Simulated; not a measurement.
**Run report: InSe, single-point calculation**

InSe (R3m, 4 atoms in the cell), computed with DFT r2SCAN, scalar-relativistic, plane waves, PAW, no spin polarisation.

The structure derives from an entry of the Crystallography Open Database. Figures and captions count atoms from 1; the log counts them from 0 in places.

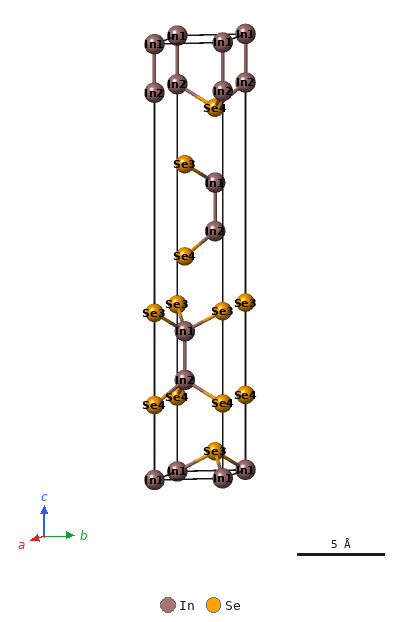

*The structure (ball-and-stick view of the cell 3 times as large as that of the calculation, set on its symmetry axes, seen slightly off an axis; atoms are numbered from 1 in the order of the input). An atom can appear more than once, as a periodic image.*

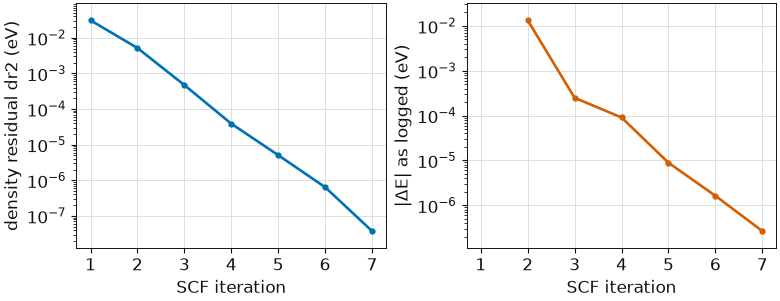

*Convergence of the self-consistent field: density residual dr2 and size of the energy change against the SCF iteration.*

The residual falls at every step.

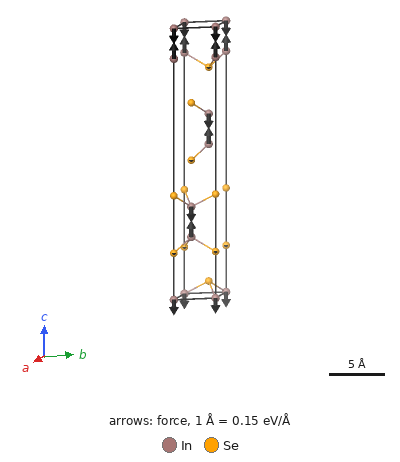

*Forces on the atoms as black arrows (ball-and-stick view of the cell 3 times as large as that of the calculation, set on its symmetry axes, seen slightly off an axis); the smallest are left out.*

The largest act on In2 (0.24 eV/Å); In1 (0.22 eV/Å). Atoms are counted from 1 in the order of the input and aren't labelled in the picture. The geometry is not a stationary point of this energy.

The input and output of the run follow.

## The input
```yaml
crystal:
  lattice:
    - [2.0, 1.1547005384, 8.44]
    - [-2.0, 1.1547005384, 8.44]
    - [0.0, -2.3094010768, 8.44]
  atoms:
    - { symbol: In, position: [0.0, 0.0, 0.0] }
    - { symbol: In, position: [0.1114, 0.1114, 0.1114] }
    - { symbol: Se, position: [0.6165, 0.6165, 0.6165] }
    - { symbol: Se, position: [0.8281, 0.8281, 0.8281] }
basis:
  ecutwfc: 500
kpoints:
  mp_grid: { grid: [6, 6, 6] }
hamiltonian:
  xc: r2scan
scf:
  occupations: { method: gaussian, width: 0.1 }
output:
  forces: true
  stress: true
  eigenvalues: true
```

Launch command:
```bash
dft run input.yaml --threads 1 --pin off --max-ram 2560MiB --backend cpu --events-out ev --progress --plain --runs-dir out
```

## Output
```
basis.fft_grid_basis auto: the FFT boxes are laid along the combinations [[1, 0, -1], [0, 1, -1], [0, 0, 1]] of the cell's own vectors, 4.000, 4.000 and 8.750 Å long. The dense box has 30×30×64 points. Along the cell's own vectors, as sized, it would have 64×64×64, 4.55 times as many. Of the 6 symmetry operations that the crystal satisfies within crystal.symmetry.tolerance (time reversal apart; of a slab, those that keep its plane) the dense box along the cell's own vectors carries 6, and the one as laid loses 4 of those. basis.fft_grid_basis: typed keeps the cell's own vectors: state it where this run's energies or levels are differenced outside the engine with another run's, or held beside a run that keeps those vectors.
Engine: dft, aarch64-unknown-linux-gnu
Pseudopotentials: kind: paw
Pseudopotential: In, paw, valence charge 13, recommended cutoff 500 eV (meta_gga), In.paw
Pseudopotential: Se, paw, valence charge 16, recommended cutoff 500 eV (meta_gga), Se.paw
Functional definition: r2SCAN
  parameter k0 = 0.174
  parameter k1 = 0.065
  parameter a1 = 4.9479
  exchange = r2scan_x(k0 = k0, k1 = k1, a1 = a1)
  correlation = r2scan_c
Crystal: 4 atoms, lattice volume = 116.948 Å³
Basis set: ecut = 500 eV, 2965 PW (Γ), FFT grids on a1−a3, a2−a3, a3, exchange–correlation on 120×120×256 points (64 copies of the dense FFT grid, shifted against one another)
Bands: 35, of which v1, the nominal top of the filled ones, is band 29 counted from 1 (28 counted from 0)
Symmetry: 6 space group operations
Space group: R3m (ITA 160), of the structure as read, at distance tolerance 4.9e-5 Å
k-points: 32 of 216 (time reversal used)
Non-local potential: In, projectors of the file, l = 0: 2, l = 1: 2, l = 2: 2, l = 3: 2
Non-local potential: Se, projectors of the file, l = 0: 2, l = 1: 2, l = 2: 3, l = 3: 1
PAW form: soft (Blöchl's): semilocal exchange-correlation on the pseudo side does not see the compensation charge
PAW frozen core: In, regenerated for the run's functional (the file was generated under x = pbe(κ = 0.804, μ = 0.2195149727645171), c = pbe(β = 0.06672455060314922))
PAW frozen core: Se, regenerated for the run's functional (the file was generated under x = pbe(κ = 0.804, μ = 0.2195149727645171), c = pbe(β = 0.06672455060314922))
PAW one-centre angular grid: In, 590 points (default); XC on 289 of its mesh's 2783 points in the sphere
PAW one-centre angular grid: Se, 590 points (default); XC on 160 Gauss nodes
Initial density: superposition of atomic densities (neutral atoms: chi_scale 0, normalization atom), corrected by the library's trained network
Initial wavefunctions: pseudopotential atomic-orbital guess
Functional: x = r2scan, c = r2scan; τ floored in thin density (d = 2e-4 eV/Å³)
SCF iter   1: F=—  HF=-22182.574517 eV  |F-HF|=—  |Δ(HF+E_count)|=         —  Δρ=5.94e-3  dr2=3.10e-2  dr2_τ=1.59e-2  ethr=1.77e-3  ⟨swp⟩=6.5  Hψ=4799  notcnv=0
preconditioner: auto → Resta (q_TF=auto, 2.427 Å⁻¹)  ε∞=3.1  [insulator: Δε(μ)=0.846 eV  Ē_g=14.779 eV  σ=0.100 eV  W_gap=1.00  n_scr=30 (ndim 8)  ℏωp=21.2 eV  f_vac=0.086  D(μ)=0.00/eV (n_scr^D=0)  ε∞_Penn≈3.1]
SCF iter   2: F=—  HF=-22182.587808 eV  |F-HF|=—  |Δ(HF+E_count)|=   1.33e-2  Δρ=2.49e-3  dr2=5.17e-3  dr2_τ=2.18e-4  ethr=5.35e-5  ⟨swp⟩=2.0  Hψ=2137  notcnv=0  defer=37
SCF iter   3: F=—  HF=-22182.588057 eV  |F-HF|=—  |Δ(HF+E_count)|=   2.49e-4  Δρ=6.81e-4  dr2=4.72e-4  dr2_τ=1.38e-5  ethr=8.91e-6  ⟨swp⟩=2.0  Hψ=1645  notcnv=0  defer=5
automatic band count: iteration 3 solves 34 bands in place of 35: the levels show a gap, and the empty bands left out lie too high to hold charge; the band table lists the bands solved (type scf.n_extra_bands for more)
SCF iter   4: F=—  HF=-22182.588148 eV  |F-HF|=—  |Δ(HF+E_count)|=   9.07e-5  Δρ=1.70e-4  dr2=3.88e-5  dr2_τ=1.53e-6  ethr=8.13e-7  ⟨swp⟩=3.0  Hψ=2011  notcnv=0  defer=5
SCF iter   5: F=—  HF=-22182.588157 eV  |F-HF|=—  |Δ(HF+E_count)|=   8.89e-6  Δρ=5.36e-5  dr2=5.08e-6  dr2_τ=1.19e-7  ethr=6.69e-8  ⟨swp⟩=2.0  Hψ=2011  notcnv=0  defer=5
SCF iter   6: F=—  HF=-22182.588158 eV  |F-HF|=—  |Δ(HF+E_count)|=   1.63e-6  Δρ=1.66e-5  dr2=6.40e-7  dr2_τ=1.37e-8  ethr=8.75e-9  ⟨swp⟩=2.3  Hψ=1583  notcnv=0  defer=5
SCF iter   7: F=-22182.588159 eV  HF=-22182.588159 eV  |F-HF|=1.89e-8  |Δ(HF+E_count)|=   2.67e-7  Δρ=4.83e-6  dr2=3.76e-8  dr2_τ=2.69e-9  ethr=1.72e-10  ⟨swp⟩=6.8  Hψ=4506  notcnv=0
SCF 1 converged in 7 iterations: F = -22182.588159 eV  dr2 = 3.76e-8
  greatest PAW one-centre occupation: 1.000 electrons in one spin orbital (limit 2), on the Se atom at site 3 (counted from 0), in its partial waves of l = 2
SCF converged after 7 iterations
Free energy (F): -22182.588159 eV
Harris-Foulkes:  -22182.588159 eV  (|F-HF|=1.89e-8)
Internal energy: -22182.588159 eV  (E = F + TS)
E sigma→0 (E₀):  -22182.588159 eV
Fermi energy:    7.483705 eV
--- Per-component energies (eV) ---
  E_band       = -954.989126
  E_kinetic    = 723.359269
  E_local      = -7923.650117  (includes V_loc(G=0)·N_el)
  E_nonlocal   = -454.860357
  E_hartree    = 3656.147063
  E_xc         = -598.072584
  E_vxc        = -424.260848  (∫ρ·V_xc dr)
  E_paw        = -12219.708764  (= ΣΔE_a)
  E_vpaw       = -213.019327  (= ΣTr[D̂ρ^β])
  E_aug_tail   = -0.000403  (compensation charges beyond the density's cutoff)
  E_vtau       = 25.152276  (kinetic-family band-sum trace: ∫τ·v_τ [+ j·A + Jᵃ·Aᵃ] dr)
  E_ewald      = -5364.203816
  E_core_change = -1.598449  (= ΣΔE_core)
  E_smearing   = -0.000000  (= −TS)
  E_closure    = -0.000000  (closes the sum)
  Σ components = -22182.588159   (vs F -22182.588159, Δ=0.00e0)
--- Forces (eV/Å), atoms counted from 1 ---
  atom   1  In    -0.00000000     0.00000000     0.22126054
  atom   2  In     0.00000000     0.00000000    -0.23786630
  atom   3  Se     0.00000000    -0.00000000    -0.01263886
  atom   4  Se     0.00000000    -0.00000000     0.02923134
  max |Σ_I F_I| component: 1.33e-5 eV/Å
--- Stress (GPa, compression-positive) ---
        1.505962       0.000000       0.000000
        0.000000       1.505962      -0.000000
        0.000000      -0.000000       0.345344
  P = ⅓ Tr σ = 1.1191 GPa (11.191 kbar)
--- Band table (eV; the first three rows and the last of 32) ---
  k-point 0: bands = ["-41.1885", "-41.1885", "-41.1795", "-41.1795", "-41.1606", "-41.1606", "-41.1533", "-41.1533", "-41.1492", "-41.1424", "-8.2715", "-8.0965", "-8.0965", "-8.0203", "-8.0203", "-7.9924", "-7.9924", "-7.8153", "-7.8137", "-7.8137", "-6.9952", "-6.5743", "0.6032", "3.6437", "5.5464", "5.6815", "5.6815", "5.7746", "5.7746", "9.1061", "9.6370", "11.7993", "11.7993", "12.6969"]
  k-point 1: bands = ["-41.1885", "-41.1884", "-41.1795", "-41.1795", "-41.1607", "-41.1606", "-41.1533", "-41.1533", "-41.1492", "-41.1423", "-8.2918", "-8.1785", "-8.1344", "-8.0901", "-8.0002", "-7.9996", "-7.9799", "-7.8574", "-7.8161", "-7.7322", "-6.6827", "-6.3129", "0.8038", "3.1316", "4.2839", "5.1352", "5.3546", "5.4886", "5.9777", "9.5446", "10.1889", "11.2051", "12.0308", "12.0358"]
  k-point 2: bands = ["-41.1885", "-41.1883", "-41.1795", "-41.1793", "-41.1607", "-41.1606", "-41.1533", "-41.1533", "-41.1491", "-41.1422", "-8.4005", "-8.2892", "-8.2029", "-8.0856", "-8.0141", "-7.9602", "-7.9460", "-7.8763", "-7.8200", "-7.6712", "-6.0408", "-5.7726", "0.8751", "1.9417", "3.1227", "4.8392", "4.8743", "4.9640", "5.8225", "8.8927", "9.4367", "11.2040", "11.6920", "12.1939"]
  k-point 31: bands = ["-41.1885", "-41.1885", "-41.1795", "-41.1795", "-41.1606", "-41.1606", "-41.1533", "-41.1533", "-41.1492", "-41.1424", "-8.2710", "-8.0967", "-8.0967", "-8.0202", "-8.0202", "-7.9924", "-7.9924", "-7.8255", "-7.8135", "-7.8135", "-6.8411", "-6.7353", "0.9779", "2.6565", "5.6113", "5.6113", "5.8510", "5.8510", "7.0503", "7.9172", "9.6821", "11.7170", "11.7170", "13.1381"]
```

## Key numbers

```json
{"quantity": "outcome", "value": "converged"}
{"quantity": "space group (tolerance 0.01 Å)", "value": "R3m (160)"}
{"quantity": "electrons treated", "value": "58"}
{"quantity": "free energy", "value": "−22182.5882 eV"}
{"quantity": "Fermi energy", "value": "7.484 eV"}
{"quantity": "gap on the k-point mesh", "value": "0.87 eV"}
{"quantity": "pressure", "value": "1.12 GPa"}
{"quantity": "largest force (length of the vector)", "value": "0.238 eV/Å"}
{"quantity": "hardware", "value": "1 thread of Arm Neoverse V1, 24 GiB of memory available, shared host"}
{"quantity": "wall time", "value": "31 s"}
{"quantity": "peak memory", "value": "0.59 GiB"}
```
